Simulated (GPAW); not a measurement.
# Collinear magnetic orders of MnS (Rambergite) with GPAW, part 2 of 2

A self-consistent run ends on one state, which hangs on the start. Several orders of MnS (Rambergite) are started in GPAW and their energies compared.

GPAW 26.7.0; PBE with U = 4 eV on Mn d; plane waves with GPAW's PAW setups, scalar-relativistic.

So far, largest spin moment in the augmentation sphere (μB): step 2 (start 1: ferro ++) 4.49; step 3 (run 2 (antiferro q=(0,1/2,0) +--+)) 4.41.

The database entry behind the starting cell differs from later determinations by our own check (about 0.3 % short against later determinations), so it need not match the best structure at ambient conditions.

**4. Start 3: antiferro +-**

An opposed order shows whether the pairs that it reverses prefer unlike signs.

File order3.py:

```python
import json
import numpy as np
from ase import Atoms
from ase.parallel import paropen, parprint
from gpaw import GPAW

atoms = Atoms(['Mn', 'Mn', 'S', 'S'],
    cell=[[3.976, 0.0, 0.0],
         [-1.988, 3.44331701, 0.0],
         [0.0, 0.0, 6.432]],
    scaled_positions=[[0.33333333, 0.66666667, 0.0],
         [0.66666667, 0.33333333, 0.5],
         [0.33333333, 0.66666667, 0.385],
         [0.66666667, 0.33333333, 0.885]],
    pbc=True,
    magmoms=[4.5, -4.5, 0.0, 0.0])
atoms.calc = GPAW(mode={'name': 'pw', 'ecut': 550},
    xc='PBE',
    kpts={'size': (10, 10, 6), 'gamma': True},
    occupations={'name': 'fermi-dirac', 'width': 0.1},
    convergence={'density': 1e-05, 'energy': 1e-05},
    maxiter=200,
    setups={'Mn': ':d,4.0'},
    txt='order3.txt')
e = atoms.get_potential_energy(force_consistent=True)
res = {'free_energy': e, 'energy_sigma0': atoms.get_potential_energy(), 'fermi_energy': atoms.calc.get_fermi_level()}
res['moments'] = atoms.get_magnetic_moments().tolist()
res['total'] = atoms.get_magnetic_moment()
parprint('site moments (muB):', np.round(res['moments'], 3))
parprint(f"total moment: {res['total']:.3f} muB")
parprint(f'free energy: {e:.6f} eV')
atoms.calc.write('order3.gpw')
with paropen('results.json', 'w') as f:
    json.dump(res, f)
```

The run is started by

```
> OMP_NUM_THREADS=1 mpirun -n 4 gpaw python order3.py > order3.log
```

Numbers of over 12 decimals in the logs are rounded to 6 here.

Log:

```text
site moments (muB): [ 4.441 -4.441 -0.01   0.01 ]
total moment: 0.000 muB
free energy: -28.603029 eV

--- order3.txt ---
Input parameters:
  mode=PW(ecut=550),
  convergence={'density': 1e-05, 'energy': 1e-05},
  kpts=MonkhorstPack(size=(10, 10, 6), gamma=True),
  maxiter=200,
  occupations=Occupations(name='fermi-dirac', width=0.1),
  setups={'Mn': ':d,4.0'},
  xc=XC(name='PBE')

Diagonalizing LCAO Hamiltonian
[...]
|         26 |         9.318 |     0.000 |         9.318 |     0.000 |
|         27 |         9.318 |     0.000 |         9.318 |     0.000 |
|         28 |        10.905 |     0.000 |        10.905 |     0.000 |
|         29 |        11.498 |     0.000 |        11.498 |     0.000 |

Gap: 2.295 eV
Transition (v -> c):
  (s=0, k=0, n=20, [0.00, 0.00, 0.00]) -> (s=1, k=0, n=21, [0.00, 0.00, 0.00])
No difference between direct/indirect transitions

[key lines of the parts left out:]
Free energy:     -28.603029
Converged in 11 steps
dipole moment: (-0.000002, 0.000002, -10.092973)  # |e|*Ang
Fermi level: 5.204
```

It took 2.4 min on 4 MPI ranks of Intel Xeon Platinum 8259CL at 2.50GHz (Skylake/Cascade Lake), shared host; peak memory 1.3 GiB; 9.7 min of CPU time.

Spin moment in the augmentation sphere by atom:

```csv
atom,spin moment in the augmentation sphere (μB)
Mn1,4.44
Mn2,-4.44
S3,-0.01
S4,0.01
```

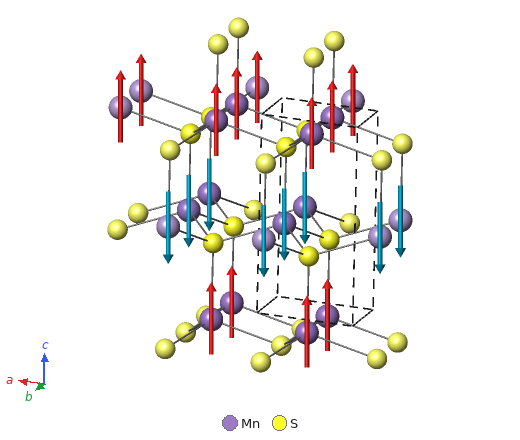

Spin moment in the augmentation sphere as arrows, the longest 4.44 μB. Up and down stand for the sign. Arrows give size and sign along the axis of quantisation, drawn up and down the page. The two directions have two colours. 2×2×1 cells are drawn. Some periodic images of atoms are drawn too.

This step gave:

```yaml
magnetization: 0 μB
final_state: antiferromagnetic
```

It lies 57.5 meV a seeded atom under the first start, and its largest moment is 4.44 μB against 4.49 μB.

**5. Run 4 (no spin polarisation)**

This run holds no moments, which gives a state to set the others against.

nospin.py is the script of step 4 with these lines changed:

```diff
@@ -14,4 +14,3 @@
          [0.66666667, 0.33333333, 0.885]],
-    pbc=True,
-    magmoms=[4.5, -4.5, 0.0, 0.0])
+    pbc=True)
 atoms.calc = GPAW(mode={'name': 'pw', 'ecut': 550},
@@ -23,11 +22,7 @@
     setups={'Mn': ':d,4.0'},
-    txt='order3.txt')
+    txt='nospin.txt')
 e = atoms.get_potential_energy(force_consistent=True)
 res = {'free_energy': e, 'energy_sigma0': atoms.get_potential_energy(), 'fermi_energy': atoms.calc.get_fermi_level()}
-res['moments'] = atoms.get_magnetic_moments().tolist()
-res['total'] = atoms.get_magnetic_moment()
-parprint('site moments (muB):', np.round(res['moments'], 3))
-parprint(f"total moment: {res['total']:.3f} muB")
 parprint(f'free energy: {e:.6f} eV')
-atoms.calc.write('order3.gpw')
+atoms.calc.write('nospin.gpw')
 with paropen('results.json', 'w') as f:
```

The run is started by

```
> OMP_NUM_THREADS=1 mpirun -n 4 gpaw python nospin.py > nospin.log
```

Log:

```text
free energy: -19.640995 eV

--- nospin.txt ---
Input parameters:
  mode=PW(ecut=550),
  convergence={'density': 1e-05, 'energy': 1e-05},
  kpts=MonkhorstPack(size=(10, 10, 6), gamma=True),
  maxiter=200,
  occupations=Occupations(name='fermi-dirac', width=0.1),
  setups={'Mn': ':d,4.0'},
  xc=XC(name='PBE')

Diagonalizing LCAO Hamiltonian
Converting LCAO to pw mode

            S

            Mn
        S

        Mn

[...]
|        ... |               |           |
|         12 |         0.825 |     2.000 |
|         13 |         0.948 |     2.000 |
|         14 |         0.950 |     2.000 |
|         15 |         1.385 |     2.000 |
[...]
|         25 |         6.867 |     0.000 |
|         26 |         7.131 |     0.000 |
|         27 |         8.143 |     0.000 |
|        ... |               |           |
|         29 |        10.969 |     0.000 |

No gap
No difference between direct/indirect transitions

[key lines of the parts left out:]
Free energy:     -19.640995
Converged in 25 steps
dipole moment: (-0.000002, -0.000006, -10.139587)  # |e|*Ang
Fermi level: 4.607
```

Run time: 2.8 min. Hardware: 4 MPI ranks; peak memory 1 GiB.

This step gave:

- final state: non-magnetic (no spin polarisation)

It lies 4424 meV a seeded atom over the first start.

**6. The states side by side**

These are free energies at a smearing of 0.1 eV, so its entropy term is in the differences. They are divided by the number of seeded atoms, so that cells of unlike size compare. Wavevectors q in the names are fractions of the reciprocal vectors of the first run's cell.

Orders:

| start | final state | typed order kept | energy over the lowest (meV a seeded atom) | largest site moment (μB) | net moment (μB a primitive cell) | mesh matched | CPU time (s) |
| --- | --- | --- | --- | --- | --- | --- | --- |
| ferro ++ | ferromagnetic | yes | 92.45 | 4.491 | 10 | yes | 676.5 |
| antiferro q=(0,1/2,0) +--+ | antiferromagnetic | yes | 0 | 4.414 | 0 | yes | 2046 |
| antiferro +- | antiferromagnetic | yes | 34.94 | 4.441 | 0 | yes | 581.3 |
| no spin polarisation | non-magnetic | - | 4516 | 0 | 0 | yes | 677 |

**7. Results**

| Quantity | Value |
| --- | --- |
| lowest state found | antiferromagnetic (typed antiferro q=(0,1/2,0) +--+) |
| largest site moment | 4.41 μB |
| next state | antiferromagnetic, 34.9 meV a seeded atom higher |
| run without spin seeds, over the lowest | 4516 meV a seeded atom |

In words: The lowest state found is antiferromagnetic, reached from the start antiferro q=(0,1/2,0) +--+, with moments up to 4.41 μB. The next state costs 35 meV a seeded atom. Under a U a spinless open shell is left with part-filled orbitals, which the U penalises, so its energy is no clean measure of what the moments gain. This is the lowest of 4 finished starts, no proof of the ground state.

[Logs and program files are shortened in this print: banners, set-up blocks, solver, clock and traceback lines can be left out without a mark of their own.]

[Logs are printed without paths, hosts, clocks, repeated set-up lines and the standing remarks that a program may print on its own settings, such as how far it seeks lower states.]

[Hosts, paths, dates, database ids (printed as entryN), source tags and the programs' standing remarks are cut or masked in the printed files.]

[Where a cell is said to come from a database of computed structures, the database is the Materials Project.]
